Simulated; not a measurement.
The calculation's input:

```
crystal:
  lattice:
    - [2.4201280013, 0.0, 0.0]
    - [-1.2100640007, 2.0958923296, 0.0]
    - [0.0, 0.0, 7.9231214745]
  atoms:
    - { symbol: Co, position: [0.6666666667, 0.3333333333, 0.75], spin: 2.0 }
    - { symbol: Co, position: [0.0, 0.0, 0.5], spin: 2.0 }
    - { symbol: Co, position: [0.3333333333, 0.6666666667, 0.25], spin: 2.0 }
    - { symbol: Co, position: [0.0, 0.0, 0.0], spin: 2.0 }
hamiltonian:
  xc: { exchange: rpw86, correlation: pbe }
  pseudopotentials: { kind: paw }
  dispersion: rvv10
magnetization:
  spin_polarized: true
kpoints:
  mp_grid: { grid: [12, 12, 4] }
scf:
  occupations: { method: fermi_dirac, width: 0.05 }
output:
  forces: true
  stress: true
  eigenvalues: true
  write_density: true
  write_potential: true
  elf: true
  volumetric_format: npy
```

Command:

```sh
dft run input.yaml --threads 2 --pin off --max-ram 5120MiB --backend cpu --events-out ev --progress --plain --runs-dir out
```

Below, planes, directions and counts refer to the conventional cell (a = 2.42 Å, b = 2.42 Å, c = 7.92 Å, α = 90.00°, β = 90.00°, γ = 120.00°).

Space group P6₃/mmc; a structure from a database of computed crystals, not necessarily the ambient phase; computed pressure about 24 GPa in this cell; spin-polarised.

Theory: Kohn-Sham DFT of a periodic cell, rPW86-PBE with rVV10, built-in PAW.

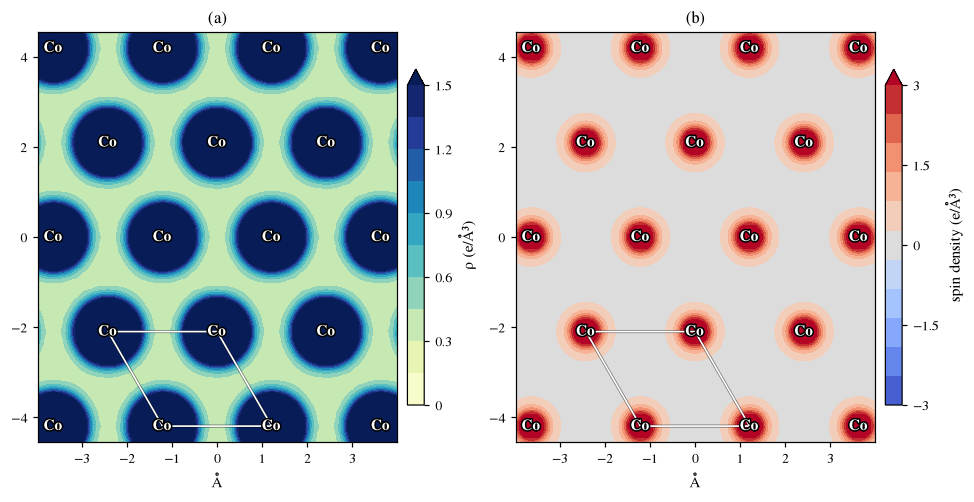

Co. (a) valence electron density; (b) spin density on the (001) plane of the conventional cell.

In a PAW calculation such maps are meaningful between the atoms, not at the nuclei.

Q: Interpret the plot.

A: The plane passes through Co nuclei. Co–Co (2.42 Å): the density is about 0.38 e/Å³ at the midpoint. Between the atoms the lowest density in this plane is 0.31 e/Å³. The spin density sits on Co: +1.6 μB (×4) in one cell of 4 atoms: parallel moments (a ferromagnetic arrangement) in this solution. The cell of the calculation (4 atoms) carries 6.1 μB of net spin moment.

Cost: the run behind this (4 atoms in its input) needed 11 s of wall time on 2 threads of AMD EPYC 7B13 (Zen 3), with a peak memory of 0.62 GiB. The host was shared, so the time is rough. The program was a development build.
